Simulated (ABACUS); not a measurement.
# Band-structure run of MoS2 (part 1 of 2)

MoS2 (P-3m1, 3 atoms in the cell), computed with Kohn-Sham DFT of a periodic cell, B86bPBE, SSSP 1.3 efficiency PBE, no spin polarisation (ABACUS 3.10.1).

The structure derives from a Materials Project entry. It belongs to a series of runs on one base structure; here: bands on the converged density.

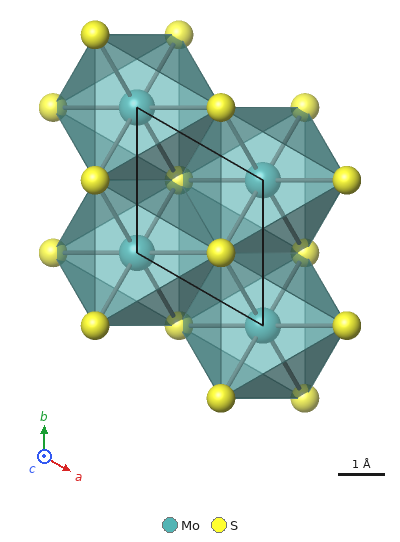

Fig. 1: The input geometry (polyhedral view of the cell of the calculation, along the c axis; polyhedra are completed across the faces of the cell).

### Input
```
INPUT_PARAMETERS
suffix              MoS2
calculation         nscf
basis_type          pw
pseudo_dir          ./
symmetry            -1
dft_functional      GGA_X_B86_MGC+GGA_C_PBE
ecutwfc             55.0
pseudo_rcut         10
nspin               1
nbands              23
ks_solver           dav
smearing_method     fd
smearing_sigma      0.00367493
scf_thr             1e-08
scf_nmax            100
mixing_type         broyden
mixing_beta         0.7
ecutrho             440.0
init_chg            file
pw_diag_thr         1e-07
out_band            1
kpar                4
```

### File STRU
```
ATOMIC_SPECIES
Mo 95.9500 Mo_ONCV_PBE-1.0.oncvpsp.upf
S 32.0600 s_pbe_v1.4.uspp.F.UPF

LATTICE_CONSTANT
1.8897261246

LATTICE_VECTORS
3.2274645616 0.0000000000 0.0000000000
-1.6137322808 2.7950663001 0.0000000000
0.0000000000 0.0000000000 6.3124734200

ATOMIC_POSITIONS
Direct

Mo
0.0
1
0.0000000000 0.0000000000 0.5000000000 1 1 1

S
0.0
2
0.6666666667 0.3333333333 0.7446806800 1 1 1
0.3333333333 0.6666666667 0.2553193200 1 1 1
```

### File KPT
```
K_POINTS
12
Line
0.00000000 0.00000000 0.00000000 10 // G
0.50000000 0.00000000 0.00000000 10 // M
0.33333333 0.33333333 0.00000000 10 // K
0.00000000 0.00000000 0.00000000 10 // G
0.00000000 0.00000000 0.50000000 10 // A
0.50000000 0.00000000 0.50000000 10 // L
0.33333333 0.33333333 0.50000000 10 // H
0.00000000 0.00000000 0.50000000 1 // A
0.50000000 0.00000000 0.50000000 10 // L
0.50000000 0.00000000 0.00000000 1 // M
0.33333333 0.33333333 0.00000000 10 // K
0.33333333 0.33333333 0.50000000 1 // H
```

Launched with:
```bash
OMP_NUM_THREADS=1 mpirun -np 4 abacus > log
```

### What the program printed
```
ABACUS v3.10.1

               Atomic-orbital Based Ab-initio Computation at UStc

 ------------------------------------------------------------------------------------

 READING GENERAL INFORMATION
                           global_out_dir = OUT.MoS2/
                           global_in_card = INPUT
                               pseudo_dir = ./
                              orbital_dir =
                                    DSIZE = 4
                                    GSIZE = 1

 READING UNITCELL INFORMATION
                                    ntype = 2
                  lattice constant (Bohr) = 1.88973
              lattice constant (Angstrom) = 1

 READING ATOM TYPE 1
                               atom label = Mo
                      L=0, number of zeta = 1
                      L=1, number of zeta = 1
                      L=2, number of zeta = 1
             number of atom for this type = 1

 READING ATOM TYPE 2
                               atom label = S
                      L=0, number of zeta = 1
                      L=1, number of zeta = 1
                      L=2, number of zeta = 1
             number of atom for this type = 2

                        TOTAL ATOM NUMBER = 3
DIRECT COORDINATES
    atom                   x                   y                   z     mag                  vx                  vy                  vz
taud_Mo1            0.0000000000        0.0000000000        0.5000000000  0.0000        0.0000000000        0.0000000000        0.0000000000
taud_S1            0.6666666667        0.3333333333        0.7446806800  0.0000        0.0000000000        0.0000000000        0.0000000000
taud_S2            0.3333333333        0.6666666667        0.2553193200  0.0000        0.0000000000        0.0000000000        0.0000000000

                          Volume (Bohr^3) = 384.282
                             Volume (A^3) = 56.9446

 Lattice vectors: (Cartesian coordinate: in unit of a_0)
             +3.22746                  +0                  +0
             -1.61373            +2.79507                  +0
                   +0                  +0            +6.31247
 Reciprocal vectors: (Cartesian coordinate: in unit of 2 pi/a_0)
            +0.309841           +0.178887                  -0
                   -0           +0.357773                  -0
                   +0                  -0           +0.158417
 The esolver type has been set to : ksdft_pw

                PAO radial cut off (Bohr) = 10

 Read in pseudopotential file is Mo_ONCV_PBE-1.0.oncvpsp.upf
                     pseudopotential type = NC
          exchange-correlation functional = PBE
                 nonlocal core correction = 0
                        valence electrons = 14
                                     lmax = 2
                           number of zeta = 4
                     number of projectors = 6
                           L of projector = 0
                           L of projector = 0
                           L of projector = 1
                           L of projector = 1
                           L of projector = 2
                           L of projector = 2
 XC functional updated to : GGA_X_B86_MGC+GGA_C_PBE
          exchange-correlation functional = GGA_X_B86_MGC+GGA_C_PBE
                PAO radial cut off (Bohr) = 10

 Read in pseudopotential file is s_pbe_v1.4.uspp.F.UPF
                     pseudopotential type = US
          exchange-correlation functional = PBE
                 nonlocal core correction = 1
                        valence electrons = 6
                                     lmax = 2
                           number of zeta = 2
                     number of projectors = 6
                           L of projector = 0
                           L of projector = 0
                           L of projector = 1
                           L of projector = 1
                           L of projector = 2
                           L of projector = 2
 XC functional updated to : GGA_X_B86_MGC+GGA_C_PBE
          exchange-correlation functional = GGA_X_B86_MGC+GGA_C_PBE
     initial pseudo atomic orbital number = 18

 SETUP THE ELECTRONS NUMBER
            electron number of element Mo = 14
      total electron number of element Mo = 14
             electron number of element S = 6
       total electron number of element S = 12
            AUTOSET number of electrons:  = 26
                           occupied bands = 13
                                   NBANDS = 23
                                   NLOCAL = 27

%%%%%%%%%%%%%%%%%%%%%%%%%%%%%%%%%%%%%%%%%%%%%%%%%%%%%%%%%%%%%%%%%%%%%%%%%%%%%%%%%%%%%%%%%%%%%%%%%%%%%%%%%%
 Warning: the number of valence electrons in pseudopotential > 6 for Mo: [Kr] 4d5 5s1
 Pseudopotentials with additional electrons can yield (more) accurate outcomes, but may be less efficient.
 If you're confident that your chosen pseudopotential is appropriate, you can safely ignore this warning.
%%%%%%%%%%%%%%%%%%%%%%%%%%%%%%%%%%%%%%%%%%%%%%%%%%%%%%%%%%%%%%%%%%%%%%%%%%%%%%%%%%%%%%%%%%%%%%%%%%%%%%%%%%

 SETUP THE PLANE WAVE BASIS
 energy cutoff for charge/potential (unit:Ry) = 220
            fft grid for charge/potential = [ 30, 30, 60 ]
                        fft grid division = [ 1, 1, 1 ]
        big fft grid for charge/potential = [ 45, 45, 80 ]
                                     nbxx = 162000
                                     nrxx = 54000

 SETUP PLANE WAVES FOR CHARGE/POTENTIAL
                    number of plane waves = 21195
                         number of sticks = 559

 PARALLEL PW FOR CHARGE/POTENTIAL
     PROC   COLUMNS(POT)             PW
        1            559          21195
 --------------- sum -------------------
        1            559          21195
                            number of |g| = 1081
                                  max |g| = 19.895
                                  min |g| = 0

 energy cutoff for dense charge/potential (unit:Ry) = 440
      fft grid for dense charge/potential = [ 45, 45, 80 ]
                                     nrxx = 162000

 SETUP PLANE WAVES FOR dense CHARGE/POTENTIAL
                    number of plane waves = 59869
                         number of sticks = 1135

 PARALLEL PW FOR dense CHARGE/POTENTIAL
     PROC   COLUMNS(POT)             PW
        1           1135          59869
 --------------- sum -------------------
        1           1135          59869
                            number of |g| = 2738
                                  max |g| = 39.7784
                                  min |g| = 0

----------- Double Check Mixing Parameters Begin ------------
mixing_type: broyden
mixing_beta: 0.7
mixing_gg0: 1
mixing_gg0_min: 0.1
mixing_ndim: 8
----------- Double Check Mixing Parameters End ------------

 SETUP K-POINTS
                                    nspin = 1
                                   nkstot = 93
K-POINTS DIRECT COORDINATES
 KPOINTS    DIRECT_X    DIRECT_Y    DIRECT_Z  WEIGHT
       1  0.00000000  0.00000000  0.00000000  1.0000
       2  0.05000000  0.00000000  0.00000000  1.0000
       3  0.10000000  0.00000000  0.00000000  1.0000
       4  0.15000000  0.00000000  0.00000000  1.0000
       5  0.20000000  0.00000000  0.00000000  1.0000
       6  0.25000000  0.00000000  0.00000000  1.0000
       7  0.30000000  0.00000000  0.00000000  1.0000
       8  0.35000000  0.00000000  0.00000000  1.0000
       9  0.40000000  0.00000000  0.00000000  1.0000
      10  0.45000000  0.00000000  0.00000000  1.0000
      11  0.50000000  0.00000000  0.00000000  1.0000
      12  0.48333333  0.03333333  0.00000000  1.0000
      13  0.46666667  0.06666667  0.00000000  1.0000
      14  0.45000000  0.10000000  0.00000000  1.0000
      15  0.43333333  0.13333333  0.00000000  1.0000
      16  0.41666666  0.16666666  0.00000000  1.0000
      17  0.40000000  0.20000000  0.00000000  1.0000
      18  0.38333333  0.23333333  0.00000000  1.0000
      19  0.36666666  0.26666666  0.00000000  1.0000
      20  0.35000000  0.30000000  0.00000000  1.0000
      21  0.33333333  0.33333333  0.00000000  1.0000
      22  0.30000000  0.30000000  0.00000000  1.0000
      23  0.26666666  0.26666666  0.00000000  1.0000
      24  0.23333333  0.23333333  0.00000000  1.0000
      25  0.20000000  0.20000000  0.00000000  1.0000
      26  0.16666666  0.16666666  0.00000000  1.0000
      27  0.13333333  0.13333333  0.00000000  1.0000
      28  0.10000000  0.10000000  0.00000000  1.0000
      29  0.06666667  0.06666667  0.00000000  1.0000
      30  0.03333333  0.03333333  0.00000000  1.0000
[... 63 further k points ...]

           k-point number in this process = 24
       minimum distributed K point number = 23

[... K-POINTS CARTESIAN COORDINATES: 24 rows ...]

[... K-POINTS DIRECT COORDINATES: 24 rows ...]

 SETUP PLANE WAVES FOR WAVE FUNCTIONS
     energy cutoff for wavefunc (unit:Ry) = 55
              fft grid for wave functions = [ 30, 30, 60 ]
                    number of plane waves = 3445
                         number of sticks = 163

 PARALLEL PW FOR WAVE FUNCTIONS
     PROC   COLUMNS(POT)             PW
        1            163           3445
 --------------- sum -------------------
        1            163           3445

 SETUP NONLOCAL PSEUDOPOTENTIALS IN PLANE WAVE BASIS
 Mo non-local projectors:
 projector 1 L=0
 projector 2 L=0
 projector 3 L=1
 projector 4 L=1
 projector 5 L=2
 projector 6 L=2
 S non-local projectors:
 projector 1 L=0
 projector 2 L=0
 projector 3 L=1
 projector 4 L=1
 projector 5 L=2
 projector 6 L=2
      TOTAL NUMBER OF NONLOCAL PROJECTORS = 54

 Init Non-Local PseudoPotential table :
 Init Non-Local-Pseudopotential done.

                                     npwx = 2667

 Make real space PAO into reciprocal space.
       max mesh points in Pseudopotential = 1001
     dq(describe PAO in reciprocal space) = 0.01
                                    max q = 894

 number of pseudo atomic orbitals for Mo is 4
WARNING: norm of atomic wavefunction # 3 of atomic type Mo is 0.999764, renormalized
WARNING: norm of atomic wavefunction # 4 of atomic type Mo is 0.999994, renormalized

 number of pseudo atomic orbitals for S is 2
WARNING: norm of atomic wavefunction # 2 of atomic type S is 0.999995, renormalized
```

Hardware: the ABACUS run behind this (3 atoms in its input, one SCF iteration), on 4 MPI ranks of Intel Xeon Platinum 8488C (Sapphire Rapids).
